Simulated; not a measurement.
# NiHO2: which magnetic order is lowest, part 2 of 2

Wanted: the moments of NiHO2 and the energy of each order that was tried.

Plane-wave spin-polarised DFT; first run at PBEsol with U = 7.8 eV on Ni d; each input names its own settings.

So far, largest site moment (μB): step 2 (start 1: ferro +) 1.33; step 3 (order 2, typed as antiferro q=(0,1/2,1/2) +−) 1.27.

### 4. Order 3, typed as antiferro q=(1/2,1/2,0) +−

Level of this step: PBEsol with U = 7.8 eV on Ni d; plane-wave spin-polarised DFT, collinear, default PAW files, self-consistent single point.

A self-consistent run from these starting moments shows which magnetic state they lead to.

To compare like with like, the orbital state of the lowest run so far is carried over.

This order needs a doubled cell of 8 atoms.

This run holds the same structure in another cell (a 3.032 → 6.065 Å, b 6.065 → 5.352 Å, c 4.880 → 4.549 Å, α 65.4 → 104.5°, β 81.9 → 102.7°, γ 56.1 → 28.1°).

input.yaml reads:

```yaml
crystal:
  lattice:
    - [5.35177, -2.852506, 0.0]
    - [5.35177, 0.0, 0.0]
    - [-1.135468, 0.0, 4.404821]
  atoms:
    - { symbol: Ni, position: [0.0, 0.002238, 0.997543], spin: 2.0 }
    - { symbol: Ni, position: [0.5, 0.002238, 0.997543], spin: -2.0 }
    - { symbol: H, position: [0.0, 0.491793, 0.468158] }
    - { symbol: H, position: [0.5, 0.491793, 0.468158] }
    - { symbol: O, position: [0.0, 0.401296, 0.225562] }
    - { symbol: O, position: [0.5, 0.401296, 0.225562] }
    - { symbol: O, position: [0.0, 0.604673, 0.775487] }
    - { symbol: O, position: [0.5, 0.604673, 0.775487] }
magnetization:
  spin_polarized: true
kpoints:
  mp_grid: { grid: [6, 12, 6] }
hamiltonian:
  xc: pbesol
  hubbard:
    occupation_matrices:
      a0_more:
        matrix:
          - [0.9973, 0.0014, 0.0, -0.0005, 0.0]
          - [0.0014, 0.9878, 0.0, 0.0073, 0.0]
          - [0.0, 0.0, 0.8724, 0.0, -0.0899]
          - [-0.0005, 0.0073, 0.0, 0.9907, 0.0]
          - [0.0, 0.0, -0.0899, 0.0, 0.9315]
      a0_less:
        matrix:
          - [0.9964, -0.0214, 0.0, 0.0169, 0.0]
          - [-0.0214, 0.4783, 0.0, 0.4112, 0.0]
          - [0.0, 0.0, 0.5203, 0.0, -0.3558]
          - [0.0169, 0.4112, 0.0, 0.672, 0.0]
          - [0.0, 0.0, -0.3558, 0.0, 0.7322]
    sites:
      - { site: 0, l: d, u_eff: 7.8, starting_ns: [{ spin: up, occupation_matrix: a0_more }, { spin: down, occupation_matrix: a0_less }] }
      - { site: 1, l: d, u_eff: 7.8, starting_ns: [{ spin: up, occupation_matrix: a0_less }, { spin: down, occupation_matrix: a0_more }] }
scf:
  occupations: { method: fermi_dirac, width: 0.05 }
  lower_state_search: "off"
checkpoint:
  write: ground.run
  compress: false
  write_wavefunctions: false
  write_every: 100000
```

Run with:

```sh
> dft run input.yaml --threads 2 --pin off --max-ram 5120MiB --backend cpu --events-out ev --progress --plain --runs-dir out
```

Numbers of over 12 decimals in the logs are rounded to 6 here.

The log of the run:

```text
[...]
Free energy (F): -13875.937001 eV
[...]
Internal energy: -13875.931892 eV  (E = F + TS)
E sigma→0 (E₀):  -13875.934446 eV
Entropy (-TS):   -0.005110 eV (-0.639 meV/atom)
Fermi energy:    7.270069 eV
[...]
--- Specified on-site occupations, and those of the state reported ---
  electrons in the specified blocks: 16.3578 specified, 16.3530 found
[...]
Occupation matrices written to <dir>
[key lines of the parts left out:]
SCF converged after 18 iterations
Magnetization: 0.0000 μB (31.0000 up, 31.0000 down)
```

Elapsed: 34 s, on 2 threads of Arm Neoverse V1, shared host; peak memory 0.72 GiB; 67 s of CPU time.

Site moment by atom:

```csv
atom,site moment (μB)
Ni1,1.29
Ni2,-1.29
H3,0.00
H4,0.00
O5,0.10
O6,-0.10
O7,0.22
O8,-0.22
```

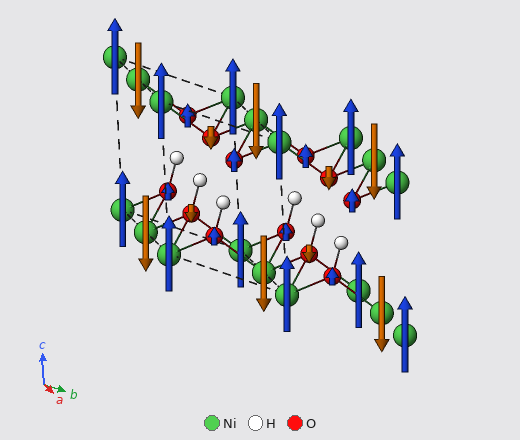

Site moment as arrows, the longest 1.29 μB. Up and down stand for the sign. Arrows give size and sign along the axis of quantisation, drawn up and down the page. Each arrow also spans its atom, so small moments look longer than they are. The two directions have two colours. Bonds to atoms that aren't drawn are left out. 1×2×1 cells are drawn. Some periodic images of atoms are drawn too.

The run ends antiferromagnetic, with moments up to 1.29 μB, 14.0 meV an atom above the first run in free energy.

### 5. Start 4: antiferro q=(1/2,1/2,1/2) +−

To compare like with like, the orbital state of the lowest run so far is carried over.

This order needs a doubled cell of 8 atoms.

This run holds the same structure in another cell (c 4.549 → 4.880 Å, α 104.5 → 71.6°, β 102.7 → 65.4°).

input.yaml, the sections that differ from step 4:

```yaml
crystal:
  lattice:
    - [5.35177, -2.852506, 0.0]
    - [5.35177, 0.0, 0.0]
    - [1.540417, -1.426253, 4.404821]
  atoms:
    - { symbol: Ni, position: [0.5012285, 0.002238, 0.997543], spin: 2.0 }
    - { symbol: Ni, position: [0.0012285, 0.002238, 0.997543], spin: -2.0 }
    - { symbol: H, position: [0.765921, 0.491793, 0.468158] }
    - { symbol: H, position: [0.265921, 0.491793, 0.468158] }
    - { symbol: O, position: [0.887219, 0.401296, 0.225562] }
    - { symbol: O, position: [0.387219, 0.401296, 0.225562] }
    - { symbol: O, position: [0.6122565, 0.604673, 0.775487] }
    - { symbol: O, position: [0.1122565, 0.604673, 0.775487] }
kpoints:
  mp_grid: { grid: [11, 11, 11] }
# magnetization, hamiltonian, scf, checkpoint: as in step 4
```

The log of the run:

```text
[...]
Crystal: 8 atoms, lattice volume = 67.244 Å³
Basis set: ecut = 420 eV, 1311 PW (Γ), FFT grids on a1−a2, a2, a3
Bands: 41, of which v1, the nominal top of the filled ones, is band 31 counted from 1 (30 counted from 0)
Symmetry: 2 space group operations
[...]
k-points: 366 of 1331 (time reversal used)
[...]
Free energy (F): -13875.993607 eV
[...]
Internal energy: -13875.990264 eV  (E = F + TS)
E sigma→0 (E₀):  -13875.991935 eV
Entropy (-TS):   -0.003343 eV (-0.418 meV/atom)
Fermi energy:    7.366560 eV
[...]
--- Specified on-site occupations, and those of the state reported ---
  electrons in the specified blocks: 16.3578 specified, 16.3580 found
[...]
Occupation matrices written to <dir>
[key lines of the parts left out:]
SCF converged after 19 iterations
Magnetization: 0.0000 μB (31.0000 up, 31.0000 down)
```

Wall time 93 s (2 threads); peak memory 1.5 GiB; 3.1 min of CPU time.

The run ends antiferromagnetic, with moments up to 1.31 μB, 6.90 meV an atom above the first run in free energy.

### 6. Order 5, typed as antiferro q=(0,1/2,0) +−

The shells start from the occupation matrices of the lowest run so far, in the hope that the orders share one orbital state.

The cell is doubled to 8 atoms to hold this order.

This run holds the same structure in another cell (a 6.065 → 3.032 Å, b 5.352 → 6.065 Å, c 4.880 → 4.549 Å, α 71.6 → 102.7°, β 65.4 → 102.7°, γ 28.1 → 56.1°).

input.yaml, the sections that differ from step 5:

```yaml
crystal:
  lattice:
    - [2.675885, -1.426253, 0.0]
    - [5.35177, 2.852506, 0.0]
    - [-1.135468, 0.0, 4.404821]
  atoms:
    - { symbol: Ni, position: [0.002238, 0.001119, 0.997543], spin: 2.0 }
    - { symbol: Ni, position: [0.002238, 0.501119, 0.997543], spin: -2.0 }
    - { symbol: H, position: [0.491793, 0.2458965, 0.468158] }
    - { symbol: H, position: [0.491793, 0.7458965, 0.468158] }
    - { symbol: O, position: [0.401296, 0.200648, 0.225562] }
    - { symbol: O, position: [0.401296, 0.700648, 0.225562] }
    - { symbol: O, position: [0.604673, 0.3023365, 0.775487] }
    - { symbol: O, position: [0.604673, 0.8023365, 0.775487] }
kpoints:
  mp_grid: { grid: [12, 6, 6] }
# magnetization, hamiltonian, scf, checkpoint: as in step 5
```

The log of the run:

```text
[...]
Crystal: 8 atoms, lattice volume = 67.244 Å³
Basis set: ecut = 420 eV, 1303 PW (Γ)
Bands: 41, of which v1, the nominal top of the filled ones, is band 31 counted from 1 (30 counted from 0)
Symmetry: 1 space group operations
[...]
k-points: 220 of 432 (time reversal used)
[...]
Starting moments: Σ|m| = 4 μB on 2 of 8 sites
[...]
Free energy (F): -13875.948851 eV
[...]
Internal energy: -13875.942757 eV  (E = F + TS)
E sigma→0 (E₀):  -13875.945804 eV
Entropy (-TS):   -0.006094 eV (-0.762 meV/atom)
Fermi energy:    7.334634 eV
[...]
--- Specified on-site occupations, and those of the state reported ---
  electrons in the specified blocks: 16.3578 specified, 16.3613 found
[...]
Occupation matrices written to <dir>
[key lines of the parts left out:]
SCF converged after 23 iterations
Magnetization: 0.0000 μB (31.0000 up, 31.0000 down)
```

Run time: 2.3 min. Hardware: 2 threads; peak memory 1.2 GiB; 4.7 min of CPU time.

The run ends antiferromagnetic, with moments up to 1.28 μB, 12.5 meV an atom above the first run in free energy.

### 7. Ranking

Lowest of the starts tried; no proof of the ground state. Ranking, by row:

```csv
typed order,final state,order kept,energy over the lowest (meV an atom),energy (meV a magnetic atom),largest moment (μB),net moment (μB a cell),atoms
ferro +,ferromagnetic,yes,0,0,1.33,1,4
"antiferro q=(1/2,1/2,1/2) +-",antiferromagnetic,yes,6.899,27.6,1.307,0,8
"antiferro q=(0,1/2,0) +-",antiferromagnetic,yes,12.49,49.98,1.28,0,8
"antiferro q=(1/2,1/2,0) +-",antiferromagnetic,yes,13.97,55.9,1.287,0,8
"antiferro q=(0,1/2,1/2) +-",antiferromagnetic,yes,14.17,56.67,1.268,0,8
```

### 8. Check by the couplings

Couplings from a run on the lowest state (constrained moments), the nearest shells, then any above a tenth of the largest J:

```csv
pair,distance (Å),mean J (meV),range within the shell (meV)
Ni–Ni,2.85,5.46,0
Ni–Ni,3.03,2.99,0
Ni–Ni,4.55,1.85,0
Ni–Ni,4.88,3.17,0
Ni–Ni,5.05,0.0699,0
Ni–Ni,5.35,0.0232,0
Ni–Ni,5.37,0.249,0
Ni–Ni,5.71,0.927,0
Ni–Ni,6.06,1.04,0
```

With E = −Σ J e·e over ordered pairs, summed pair by pair out to 11.65 Å, the orders cost (meV a magnetic atom):

```csv
typed order,self-consistent,from the couplings
ferro +,0.0,0.0
"antiferro q=(1/2,1/2,1/2) +-",27.6,32.7
"antiferro q=(0,1/2,0) +-",50.0,47.2
"antiferro q=(1/2,1/2,0) +-",55.9,51.3
"antiferro q=(0,1/2,1/2) +-",56.7,55.0
```

### 9. Summary of results

| Item | Value |
| --- | --- |
| lowest state found | ferromagnetic (typed ferro +) |
| largest site moment in that state | 1.33 μB |
| net moment a cell in that state | 1 μB |
| next state | antiferromagnetic, 27.6 meV a magnetic atom higher |

**Reading.** Of the runs that finished, the ferromagnetic state from the start «ferro +» lies lowest, with moments up to 1.33 μB, 28 meV a magnetic atom below the next, an antiferromagnetic state. The moments on Ni change by no more than 5 % between the orders, so they keep their size. The couplings rank the orders as the self-consistent runs do; the largest miss is 5.09 meV, on an order at 27.6 meV.

What this leaves open: The k meshes of the cells are not all equivalent, which blurs small differences. Only free energies at a smearing of 0.05 eV are compared; with states at the Fermi level the differences shift at zero width. Only 5 distinct collinear end states were compared; further patterns, canted and longer-period orders are not in the ranking. The cell is a computed entry of a database, at its computed volume; whether it is the phase that this substance takes at low temperature was not checked, so the results belong to this structure alone. This state has no gap, for one spin at least. Whether the real crystal is a metal was not checked: correlation or a distortion that this level or cell lacks can open a gap in such compounds, and a U can create order in a metal.

[Logs and program files are shortened in this print: banners, set-up blocks, solver, clock and traceback lines can be left out without a mark of their own.]

[Logs are printed without paths, hosts, clocks, repeated set-up lines and the standing remarks that a program may print on its own settings, such as how far it seeks lower states.]

[Hosts, paths, dates, database ids (printed as entryN), source tags and the programs' standing remarks are cut or masked in the printed files.]

[Where a cell is said to come from a database of computed structures, the database is the Materials Project.]
